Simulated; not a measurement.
## Charge state 0 of Sb_Ga in GaN (F-43m)

Aim: the structure, spin and electronic states of Sb_Ga in GaN (F-43m) with charge 0. The model is a cell of 54 host atoms with 1 Ga taken out and 1 Sb put in.

Calculated with an electronic-structure code; plane-wave PAW DFT, r2SCAN; relaxation and single points of a defect supercell.

## Step 1: Set-up

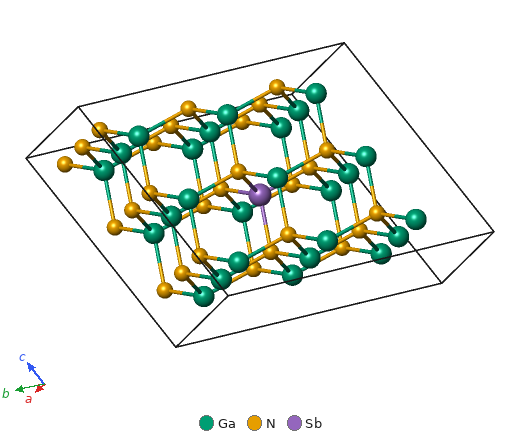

Start, viewed from a free direction; gallium teal, nitrogen orange, antimony purple.

The cell holds 54 atoms: 26 Ga, 27 N and 1 Sb. Cell: a = 9.542 Å, b = 9.542 Å, c = 9.542 Å, α = 60.0°, β = 60.0°, γ = 60.0°. It derives from GaN (space group F-43m). Nearest the centre at fractional (0.333, 0.667, 0.667): Sb35 at 0.00 Å, N30 at 1.95 Å, N18 at 1.95 Å, N34 at 1.95 Å, N36 at 1.95 Å, Ga33 at 3.18 Å, Ga17 at 3.18 Å, Ga29 at 3.18 Å.

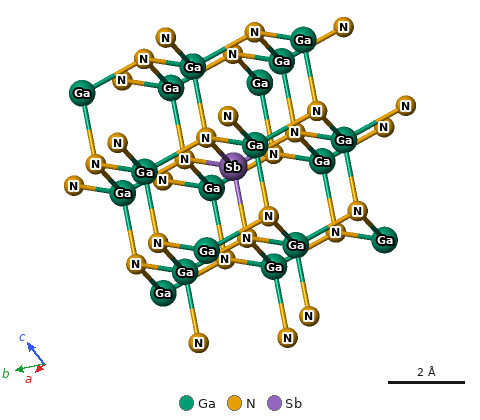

The atoms within 5 Å of the centre.

As a file:

```xyz
54
Lattice="0.0000 6.7473 6.7473 6.7473 0.0000 6.7473 6.7473 6.7473 0.0000" Properties=species:S:1:pos:R:3 pbc="T T T"
Ga    0.0000    0.0000    0.0000
N     1.1245    1.1245    1.1245
Ga    2.2491    2.2491    0.0000
N     3.3736    3.3736    1.1245
Ga    4.4982    4.4982    0.0000
N     5.6227    5.6227    1.1245
Ga    2.2491    0.0000    2.2491
N     3.3736    1.1245    3.3736
Ga    4.4982    2.2491    2.2491
N     5.6227    3.3736    3.3736
Ga    6.7473    4.4982    2.2491
N     7.8718    5.6227    3.3736
Ga    4.4982    0.0000    4.4982
N     5.6227    1.1245    5.6227
Ga    6.7473    2.2491    4.4982
N     7.8718    3.3736    5.6227
Ga    8.9964    4.4982    4.4982
N    10.1209    5.6227    5.6227
Ga    0.0000    2.2491    2.2491
N     1.1245    3.3736    3.3736
Ga    2.2491    4.4982    2.2491
N     3.3736    5.6227    3.3736
Ga    4.4982    6.7473    2.2491
N     5.6227    7.8718    3.3736
Ga    2.2491    2.2491    4.4982
N     3.3736    3.3736    5.6227
Ga    4.4982    4.4982    4.4982
N     5.6227    5.6227    5.6227
Ga    6.7473    6.7473    4.4982
N     7.8718    7.8718    5.6227
Ga    4.4982    2.2491    6.7473
N     5.6227    3.3736    7.8718
Ga    6.7473    4.4982    6.7473
N     7.8718    5.6227    7.8718
Sb    8.9964    6.7473    6.7473
N    10.1209    7.8718    7.8718
Ga    0.0000    4.4982    4.4982
N     1.1245    5.6227    5.6227
Ga    2.2491    6.7473    4.4982
N     3.3736    7.8718    5.6227
Ga    4.4982    8.9964    4.4982
N     5.6227   10.1209    5.6227
Ga    2.2491    4.4982    6.7473
N     3.3736    5.6227    7.8718
Ga    4.4982    6.7473    6.7473
N     5.6227    7.8718    7.8718
Ga    6.7473    8.9964    6.7473
N     7.8718   10.1209    7.8718
Ga    4.4982    4.4982    8.9964
N     5.6227    5.6227   10.1209
Ga    6.7473    6.7473    8.9964
N     7.8718    7.8718   10.1209
Ga    8.9964    8.9964    8.9964
N    10.1209   10.1209   10.1209
```

Screening for the image-charge correction: ε∞ = 6.00, ε0 = 10.56, computed on the host (DFPT, PBEsol, on the r2SCAN cell), and a cell off the functional's own equilibrium shifts the ionic part.

The cell's shortest repeat is 9.5 Å.

Spin is on, and the cell's moment is fixed at 2 μB.

## Step 2: Geometry, r2SCAN

Random displacements of about 0.05 Å break the site symmetry at the start, so that the relaxation can reach a distorted minimum if there is one. Forces are taken on a 2×2×2 shifted mesh. The moment is locked at 2 μB to get this spin state; other moments, where tried, are runs of their own.

The input, q0_M2.relax/input.yaml:

```yaml
crystal:
  lattice:
    - [0.0, 6.74729083, 6.74729083]
    - [6.74729083, 0.0, 6.74729083]
    - [6.74729083, 6.74729083, 0.0]
  atoms:
    - { symbol: Ga, position: [0.0, 0.0, 0.0] }
    - { symbol: "N", position: [0.08333333, 0.08333333, 0.08333333] }
    - { symbol: Ga, position: [0.0, 0.0, 0.33333333] }
    - { symbol: "N", position: [0.08333333, 0.08333333, 0.41666667] }
    - { symbol: Ga, position: [0.0, 0.0, 0.66666667] }
    - { symbol: "N", position: [0.08333333, 0.08333333, 0.75] }
    - { symbol: Ga, position: [0.0, 0.33333333, 0.0] }
    - { symbol: "N", position: [0.08333333, 0.41666667, 0.08333333] }
    - { symbol: Ga, position: [0.0, 0.33333333, 0.33333333] }
    - { symbol: "N", position: [0.08333333, 0.41666667, 0.41666667] }
    - { symbol: Ga, position: [0.0, 0.33333333, 0.66666667] }
    - { symbol: "N", position: [0.08333333, 0.41666667, 0.75] }
    - { symbol: Ga, position: [0.0, 0.66666667, 0.0] }
    - { symbol: "N", position: [0.08333333, 0.75, 0.08333333] }
    - { symbol: Ga, position: [0.0, 0.66666667, 0.33333333] }
    - { symbol: "N", position: [0.08333333, 0.75, 0.41666667] }
    - { symbol: Ga, position: [0.0, 0.66666667, 0.66666667] }
    - { symbol: "N", position: [0.08333333, 0.75, 0.75] }
    - { symbol: Ga, position: [0.33333333, 0.0, 0.0] }
    - { symbol: "N", position: [0.41666667, 0.08333333, 0.08333333] }
    - { symbol: Ga, position: [0.33333333, 0.0, 0.33333333] }
    - { symbol: "N", position: [0.41666667, 0.08333333, 0.41666667] }
    - { symbol: Ga, position: [0.33333333, 0.0, 0.66666667] }
    - { symbol: "N", position: [0.41666667, 0.08333333, 0.75] }
    - { symbol: Ga, position: [0.33333333, 0.33333333, 0.0] }
    - { symbol: "N", position: [0.41666667, 0.41666667, 0.08333333] }
    - { symbol: Ga, position: [0.33333333, 0.33333333, 0.33333333] }
    - { symbol: "N", position: [0.41666667, 0.41666667, 0.41666667] }
    - { symbol: Ga, position: [0.33333333, 0.33333333, 0.66666667] }
    - { symbol: "N", position: [0.41666667, 0.41666667, 0.75] }
    - { symbol: Ga, position: [0.33333333, 0.66666667, 0.0] }
    - { symbol: "N", position: [0.41666667, 0.75, 0.08333333] }
    - { symbol: Ga, position: [0.33333333, 0.66666667, 0.33333333] }
    - { symbol: "N", position: [0.41666667, 0.75, 0.41666667] }
    - { symbol: Sb, position: [0.33333333, 0.66666667, 0.66666667] }
    - { symbol: "N", position: [0.41666667, 0.75, 0.75] }
    - { symbol: Ga, position: [0.66666667, 0.0, 0.0] }
    - { symbol: "N", position: [0.75, 0.08333333, 0.08333333] }
    - { symbol: Ga, position: [0.66666667, 0.0, 0.33333333] }
    - { symbol: "N", position: [0.75, 0.08333333, 0.41666667] }
    - { symbol: Ga, position: [0.66666667, 0.0, 0.66666667] }
    - { symbol: "N", position: [0.75, 0.08333333, 0.75] }
    - { symbol: Ga, position: [0.66666667, 0.33333333, 0.0] }
    - { symbol: "N", position: [0.75, 0.41666667, 0.08333333] }
    - { symbol: Ga, position: [0.66666667, 0.33333333, 0.33333333] }
    - { symbol: "N", position: [0.75, 0.41666667, 0.41666667] }
    - { symbol: Ga, position: [0.66666667, 0.33333333, 0.66666667] }
    - { symbol: "N", position: [0.75, 0.41666667, 0.75] }
    - { symbol: Ga, position: [0.66666667, 0.66666667, 0.0] }
    - { symbol: "N", position: [0.75, 0.75, 0.08333333] }
    - { symbol: Ga, position: [0.66666667, 0.66666667, 0.33333333] }
    - { symbol: "N", position: [0.75, 0.75, 0.41666667] }
    - { symbol: Ga, position: [0.66666667, 0.66666667, 0.66666667] }
    - { symbol: "N", position: [0.75, 0.75, 0.75] }
  host:
    repeats: [3, 3, 3]
    atoms:
      - { symbol: Ga, position: [0.0, 0.0, 0.0] }
      - { symbol: "N", position: [0.25, 0.25, 0.25] }
basis:
  ecutwfc: 500
  xc_grid: 2
hamiltonian:
  xc: r2scan
  pseudopotentials: { kind: paw, paw: { folder: soft_1 } }
kpoints:
  mp_grid: { grid: [2, 2, 2], shift: [0.5, 0.5, 0.5] }
magnetization:
  spin_polarized: true
  initial_magnetization: 2
  spin_locking: { lock_magnetization: hard }
scf:
  occupations: { method: fixed }
  max_iter: 100
output:
  forces: true
  charged_corrections:
    epsilon: 6.0
    static_epsilon: 10.56
    defect_position: [0.333333, 0.666667, 0.666667]
relax:
  f_tol: 0.02
  max_steps: 80
  random_displacement: { amplitude: 0.05, seed: 3485 }
checkpoint:
  write: "../q0_M2.relax.run"
  compress: false
  write_wavefunctions: true
  write_every: 100000
```

The run is started by

```sh
$ dft run input.yaml --threads 4 --pin off --max-ram 15073MiB --backend cpu --events-out ev --progress --plain --runs-dir out
```

Numbers of over 12 decimals in the logs are rounded to 6 here.

The program printed:

```text
[... repeated set-up lines and file paths are left out, and long positions are rounded to six places ...]
Warning: This run holds its total moment fixed (magnetization.spin_locking.lock_magnetization: hard) and mixes its density by anderson or broyden (scf.mixing.algorithm, typed or taken by auto). [...]
Engine: dft, aarch64-unknown-linux-gnu
Pseudopotentials: kind: paw
Pseudopotential: Ga, paw, valence charge 13, recommended cutoff 500 eV (meta_gga), soft_1/Ga.paw
Pseudopotential: N, paw, valence charge 5, recommended cutoff 500 eV (meta_gga), soft_1/N.paw
Pseudopotential: Sb, paw, valence charge 15, recommended cutoff 500 eV (meta_gga), soft_1/Sb.paw
Functional definition: r2SCAN
  parameter k0 = 0.174
  parameter k1 = 0.065
  parameter a1 = 4.9479
  exchange = r2scan_x(k0 = k0, k1 = k1, a1 = a1)
  correlation = r2scan_c
Crystal: 54 atoms, lattice volume = 614.353 Å³
Basis set: ecut = 500 eV, 15593 PW (Γ), exchange–correlation on 144×144×144 points (8 copies of the dense FFT grid, shifted against one another)
Bands: 299, of which v1, the nominal top of the filled ones, is band 244 counted from 1 (243 counted from 0)
Symmetry: 1 space group operations
k-points: 4 of 8 (time reversal used)
Non-local potential: Ga, projectors of the file, l = 0: 2, l = 1: 2, l = 2: 3, l = 3: 1
Non-local potential: N, projectors of the file, l = 0: 2, l = 1: 2, l = 2: 1
Non-local potential: Sb, projectors of the file, l = 0: 2, l = 1: 2, l = 2: 2, l = 3: 1
PAW form: soft (Blöchl's): semilocal exchange-correlation on the pseudo side does not see the compensation charge
PAW frozen core: Ga, regenerated for the run's functional (the file was generated under x = pbe(κ = 0.804, μ = 0.219515), c = pbe(β = 0.066725))
PAW frozen core: N, regenerated for the run's functional (the file was generated under x = pbe(κ = 0.804, μ = 0.219515), c = pbe(β = 0.066725))
PAW frozen core: Sb, regenerated for the run's functional (the file was generated under x = pbe(κ = 0.804, μ = 0.219515), c = pbe(β = 0.066725))
PAW one-centre angular grid: Ga, 590 points (default); XC on 160 Gauss nodes
PAW one-centre angular grid: N, 302 points (default); XC on 160 Gauss nodes
PAW one-centre angular grid: Sb, 590 points (default); XC on 160 Gauss nodes
Initial density: superposition of atomic densities (chi_scale 0.1, normalization cell, long waves kept (reshape's long-wave potential 0.08 eV rms))
Starting moments: Σ|m| = 2 μB on 54 of 54 sites
Initial wavefunctions: pseudopotential atomic-orbital guess
Functional: x = r2scan, c = r2scan; τ floored in thin density (d = 2e-4 eV/Å³)
SCF iter   1: F=—  HF=-115477.135010 eV  |F-HF|=—  |Δ(HF+E_count)|=         —  Δρ=6.04e-2 (↑5.61e-2 ↓6.04e-2)  dr2=7.37e1  dr2_τ=2.02e0  dr2_m=1.05e-1  M=2.000 μB ∫|m|=2.065 μB  β_m=1.20  ethr=3.10e-3  ⟨swp⟩=4.6  Hψ=6786  notcnv=0  defer=406
preconditioner: auto → Resta (q_TF=auto, 2.626 Å⁻¹)  ε∞=4.3  [insulator: Δε(μ)=0.248 eV  Ē_g=18.185 eV  n_scr=168 (ndim 8)  ℏωp=33.1 eV  f_vac=0.000  ε∞_Penn≈4.3]
spin=Collinear: Resta preconditioning applied to the charge; magnetization (m = ρ↑ − ρ↓) channel mixes plain (no charge-response kernel on spin).
SCF iter   2: F=—  HF=-115464.755490 eV  |F-HF|=—  |Δ(HF+E_count)|=    1.24e1  Δρ=3.71e-2 (↑3.71e-2 ↓3.60e-2)  dr2=2.53e1  dr2_τ=1.07e-1  dr2_m=1.23e-2  M=2.000 μB ∫|m|=2.106 μB  β_m=1.20  ethr=3.10e-3  ⟨swp⟩=2.1  Hψ=4547  notcnv=0  defer=411  κ⁻¹=1.0e0(r=1)
SCF iter   3: F=—  HF=-115462.538257 eV  |F-HF|=—  |Δ(HF+E_count)|=    2.22e0  Δρ=1.74e-2 (↑1.68e-2 ↓1.74e-2)  dr2=3.81e0  dr2_τ=2.35e-2  dr2_m=6.96e-3  M=2.000 μB ∫|m|=2.093 μB  β_m=1.20  ethr=3.10e-3  ⟨swp⟩=2.6  Hψ=3930  notcnv=0  defer=410  κ⁻¹=7.4e-2(r=2)
SCF iter   4: F=—  HF=-115462.501428 eV  |F-HF|=—  |Δ(HF+E_count)|=   3.68e-2  Δρ=1.00e-2 (↑1.00e-2 ↓9.65e-3)  dr2=1.29e0  dr2_τ=1.18e-2  dr2_m=9.90e-4  M=2.000 μB ∫|m|=2.070 μB  β_m=1.20  ethr=7.80e-4  ⟨swp⟩=2.1  Hψ=2330  notcnv=0  defer=423  κ⁻¹=1.0e-2(r=3)
SCF iter   5: F=—  HF=-115462.416200 eV  |F-HF|=—  |Δ(HF+E_count)|=   8.52e-2  Δρ=2.33e-3 (↑2.33e-3 ↓2.04e-3)  dr2=7.68e-2  dr2_τ=5.89e-4  dr2_m=1.90e-3  M=2.000 μB ∫|m|=2.060 μB  β_m=1.20  ethr=2.65e-4  ⟨swp⟩=2.2  Hψ=2666  notcnv=0  defer=423  κ⁻¹=6.3e-4(r=4)
SCF iter   6: F=—  HF=-115462.448462 eV  |F-HF|=—  |Δ(HF+E_count)|=   3.23e-2  Δρ=1.77e-3 (↑1.46e-3 ↓1.77e-3)  dr2=3.05e-2  dr2_τ=1.99e-4  dr2_m=3.64e-4  M=2.000 μB ∫|m|=2.063 μB  β_m=1.20  ethr=1.57e-5  ⟨swp⟩=3.0  Hψ=3932  notcnv=0  defer=424  κ⁻¹=4.9e-4(r=5)
SCF iter   7: F=—  HF=-115462.468944 eV  |F-HF|=—  |Δ(HF+E_count)|=   2.05e-2  Δρ=9.19e-4 (↑9.19e-4 ↓8.63e-4)  dr2=9.06e-3  dr2_τ=5.04e-5  dr2_m=1.06e-4  M=2.000 μB ∫|m|=2.064 μB  β_m=1.20  ethr=6.24e-6  ⟨swp⟩=2.9  Hψ=3929  notcnv=0  defer=424  κ⁻¹=4.8e-5(r=6)
SCF iter   8: F=—  HF=-115462.472707 eV  |F-HF|=—  |Δ(HF+E_count)|=   3.76e-3  Δρ=3.39e-4 (↑2.72e-4 ↓3.39e-4)  dr2=1.36e-3  dr2_τ=1.61e-5  dr2_m=3.39e-5  M=2.000 μB ∫|m|=2.063 μB  β_m=1.20  ethr=1.86e-6  ⟨swp⟩=2.0  Hψ=4320  notcnv=0  defer=424  κ⁻¹=2.6e-5(r=7)
SCF iter   9: F=—  HF=-115462.472861 eV  |F-HF|=—  |Δ(HF+E_count)|=   1.54e-4  Δρ=1.08e-4 (↑1.08e-4 ↓1.07e-4)  dr2=1.59e-4  dr2_τ=1.77e-6  dr2_m=9.24e-6  M=2.000 μB ∫|m|=2.063 μB  β_m=1.20  ethr=2.80e-7  ⟨swp⟩=2.0  Hψ=3959  notcnv=0  defer=424  κ⁻¹=4.7e-6(r=8)
[...]
relax step  11: F+E_penalty+E_count = -115465.01410789 eV  Δ(F+E_penalty+E_count) = -1.111e-2 eV  max|allowed force component| = 1.510e-1 eV/Å  Δτ_max = 0.0247 Å  (12 SCF iters, accepted)
relax step  12: F+E_penalty+E_count = -115465.01182279 eV  Δ(F+E_penalty+E_count) = +2.285e-3 eV  max|allowed force component| = 2.614e-1 eV/Å  Δτ_max = 0.0975 Å  (8 SCF iters, dr2 threshold 1.71e-5 eV, rejected (line search))
relax step  13: F+E_penalty+E_count = -115465.02913719 eV  Δ(F+E_penalty+E_count) = -1.503e-2 eV  max|allowed force component| = 5.971e-2 eV/Å  Δτ_max = 0.0487 Å  (11 SCF iters, accepted)
relax step  14: F+E_penalty+E_count = -115465.03069345 eV  Δ(F+E_penalty+E_count) = -1.556e-3 eV  max|allowed force component| = 2.194e-2 eV/Å  Δτ_max = 0.0129 Å  (8 SCF iters, dr2 threshold 5.58e-7 eV, accepted)
[...]
relax step  15: F+E_penalty+E_count = -115465.03079577 eV  Δ(F+E_penalty+E_count) = -1.023e-4 eV  max|allowed force component| = 1.037e-2 eV/Å  Δτ_max = 0.0036 Å  (7 SCF iters, accepted)
NSCF: frozen V_eff on 4 k-points
the band table was solved once a step of the walk had ended and its energy, with any forces and stress, was formed, with the checks that follow a solve (9289 applications of the Hamiltonian). They found nothing against the state; [...]
iter 1 solved again at ethr=1.37e-11 eV; its pass at ethr=3.10e-3 eV (dr2=6.66e-8 eV) is discarded
SCF iter   1: F=—  HF=-115465.030796 eV  |F-HF|=—  |Δ(HF+E_count)|=         —  Δρ=2.19e-6 (↑2.19e-6 ↓1.98e-6)  dr2=6.66e-8  dr2_τ=4.44e-10  dr2_m=9.35e-10  M=2.000 μB ∫|m|=2.167 μB  β_m=1.20  ethr=1.37e-11  ⟨swp⟩=1.0  Hψ=6640  notcnv=0
SCF iter   2: F=-115465.030796 eV  HF=-115465.030796 eV  |F-HF|=7.70e-9  |Δ(HF+E_count)|=   7.58e-9  Δρ=1.45e-6 (↑1.43e-6 ↓1.45e-6)  dr2=3.46e-8  dr2_τ=1.49e-10  dr2_m=5.34e-11  M=2.000 μB ∫|m|=2.167 μB  ethr=1.36e-11  ⟨swp⟩=3.0  Hψ=6125  notcnv=0
SCF 16 converged in 2 iterations: F = -115465.030796 eV  dr2 = 3.46e-8
NSCF: frozen V_eff on 4 k-points
the band table was solved once a step of the walk had ended and its energy, with any forces and stress, was formed, with the checks that follow a solve (7194 applications of the Hamiltonian). They found nothing against the state; [...]
SCF converged after 2 iterations
Stability not checked: this state was not tested for a lower state beside it, because the mixer in use, unlike msr1, does not test its closes by its own steps (another_mixer; see scf.mixing.algorithm and scf.lower_state_search)
Magnetization: 2.0000 μB (245.0000 up, 243.0000 down)
Absolute magnetization: 2.1737 μB (∫|ρ↑−ρ↓|, with the PAW one-centre terms)
Spin contamination: 0.0107 ħ² per cell (⟨S²⟩ above its minimum at these occupations)
Per-site moments (μB) at R_I (Å): [(0.000835855, 0.801092), (0.0029493, 0.801139), (0.000892832, 0.800858), [... 51 left out ...]
Free energy (F): -115465.030796 eV
Harris-Foulkes:  -115465.030796 eV  (|F-HF|=7.70e-9)
Internal energy: -115465.030796 eV  (E = F + TS)
E sigma→0 (E₀):  -115465.030796 eV
Fermi energy:    12.511244 (↑ 12.827586, ↓ 9.632792) eV
--- Per-component energies (eV) ---
  E_band       = -423.288124
  E_kinetic    = 6559.253706
  E_local      = -38027.013658  (includes V_loc(G=0)·N_el)
  E_nonlocal   = -949.056236
  E_hartree    = 23880.005481
  E_xc         = -3166.753680
  E_vxc        = -3826.345932  (∫ρ·V_xc dr)
  E_paw        = -60376.488911  (= ΣΔE_a)
  E_vpaw       = -12149.366221  (= ΣTr[D̂ρ^β])
  E_aug_tail   = 0.000507  (compensation charges beyond the density's cutoff)
  E_vtau       = 209.229226  (kinetic-family band-sum trace: ∫τ·v_τ [+ j·A + Jᵃ·Aᵃ] dr)
  E_ewald      = -43367.706114
  E_core_change = -17.271892  (= ΣΔE_core)
  E_smearing   = -0.000000  (= −TS)
  E_closure    = 0.000000  (closes the sum)
  Σ components = -115465.030796   (vs F -115465.030796, Δ=0.00e0)
--- Forces (eV/Å), atoms counted from 1 ---
  atom   1  Ga     0.00002014    -0.00093103     0.00064245
  atom   2  N      0.00015277    -0.00035840    -0.00133516
  [... 14 atoms left out ...]
  atom  17  Ga     0.00263188     0.00078403     0.00142690
  atom  18  N     -0.00736469     0.00948896    -0.00706797
  [... 6 atoms left out ...]
  atom  25  Ga    -0.00033988    -0.00295805     0.00313470
  [... 3 atoms left out ...]
  atom  29  Ga     0.00066226     0.00029909     0.00281569
  atom  30  N      0.00313965    -0.00217760    -0.00177825
  [... 2 atoms left out ...]
  atom  33  Ga    -0.00245809     0.00008214     0.00273121
  atom  34  N     -0.00256539    -0.00003524    -0.00590727
  atom  35  Sb     0.01035812    -0.00496477    -0.00038470
  atom  36  N      0.00026664     0.00413051    -0.00686951
  [... 10 atoms left out ...]
  atom  47  Ga    -0.00002303    -0.00028042    -0.00118269
  [... 7 atoms left out ...]
  max |Σ_I F_I| component: 1.05e-3 eV/Å
--- Band table (eV; the first three rows and the last of 8) ---
  k-point 0 ↑: bands = ["-19.3036", "-19.2880", "-19.2115", "-19.1776", [... 291 left out ...] "19.2521", "19.5222", "19.6211", "19.7911"]
  k-point 1 ↑: bands = ["-19.3036", "-19.2880", "-19.2115", "-19.1776", [... 291 left out ...] "19.0817", "19.3675", "19.3854", "19.5138"]
  [... further k-points left out ...]
--- Relaxed structure (15 steps of the walk, 13 accepted, 0 SCFs on fresh bases) ---
  F+E_penalty+E_count = -115465.03079577 eV   max|allowed force component| = 1.037e-2 eV/Å
  atoms:
    - { symbol: Ga, position: [-0.000229, 0.001452, -0.000756] }
    - { symbol: N, position: [0.083077, 0.083788, 0.083263] }
    [... 14 atoms left out ...]
    - { symbol: Ga, position: [-0.004174, 0.666845, 0.664536] }
    - { symbol: N, position: [0.045986, 0.768076, 0.759723] }
    [... 6 atoms left out ...]
    - { symbol: Ga, position: [0.333216, 0.329338, 0.006281] }
    [... 3 atoms left out ...]
    - { symbol: Ga, position: [0.333062, 0.329562, 0.664542] }
    - { symbol: N, position: [0.434289, 0.379635, 0.759794] }
    [... 2 atoms left out ...]
    - { symbol: Ga, position: [0.332584, 0.666394, 0.336316] }
    - { symbol: N, position: [0.422592, 0.756398, 0.409778] }
    - { symbol: Sb, position: [0.314437, 0.648055, 0.684661] }
    - { symbol: N, position: [0.422498, 0.756315, 0.744616] }
    [... 10 atoms left out ...]
    - { symbol: Ga, position: [0.676717, 0.327437, 0.664650] }
    [... 7 atoms left out ...]
```

Elapsed: 27 min, on 4 threads of Arm Neoverse V2, shared host; peak memory 6.2 GiB.

(Continued in part 2 of 2.)

[Logs are printed without paths, hosts, clocks, repeated set-up lines and the standing remarks that a program may print on its own settings, such as how far it seeks lower states.]

[Hosts, paths, dates, database ids (printed as entryN), source tags and the programs' standing remarks are cut or masked in the printed files.]

[A defect's name tells the site on which it was built; relaxed atoms can leave that site.]

[For some hosts the program warned that the k-mesh of the response run may be too coarse for force constants and the static dielectric constant; such warnings are not shown here.]
